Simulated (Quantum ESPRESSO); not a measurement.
# The Rh L₃ absorption edge of AlRh with and without a core hole

AlRh in the cubic space group Pm3̄m, a = 2.977 Å. Nearest to the absorbing atom are eight Al at 2.58 Å and six Rh at 2.98 Å. The Rh L₃ edge was computed with PBEsol in Quantum ESPRESSO's XSpectra, from dipole transitions into the empty bands. The lines are broadened by a Lorentzian of 1.06 eV half width that widens to 1.75 eV at 25 eV.

Both curves are for the same site and scaled to the same mean over the first 20 eV, so a change of the whole doesn't show. Each counts energy from its own Fermi level.

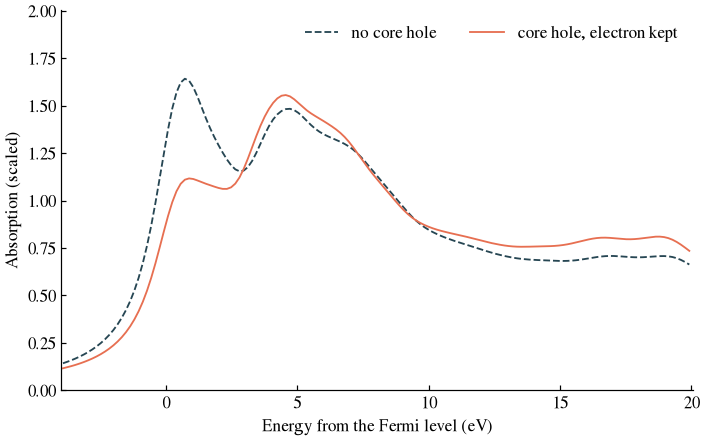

Point by point the curves differ by up to 32 % of the greatest height. In a metal the hole can pull levels below the Fermi level, where they fill and no longer absorb. The L₂ edge, which follows at higher energy, isn't included. The cell is small for a core hole: its images are 6.0 Å away. Whether AlRh takes this structure at room conditions isn't tested here.

Wall times of the underlying runs (PBEsol, AlRh, cutoff 55 Ry), all on 4 MPI ranks of Arm Neoverse V1, shared host:

| program | run | atoms | k-mesh | core hole | wall time |
| --- | --- | --- | --- | --- | --- |
| Quantum ESPRESSO's pw.x | SCF | 2 | 9×9×9 | – | 5.3 s |
| Quantum ESPRESSO's xspectra.x | absorption spectrum | 2 | 8×8×8 | – | 70 s |
| Quantum ESPRESSO's pw.x | SCF | 16 | 4×4×4 | XCH | 2 min |
| Quantum ESPRESSO's xspectra.x | absorption spectrum | 16 | 4×4×4 | XCH | 6.3 min |

Each time is that of one step. Some steps read the files of earlier runs, which need not all be listed here.

[This study's Quantum ESPRESSO runs used version 7.5.]
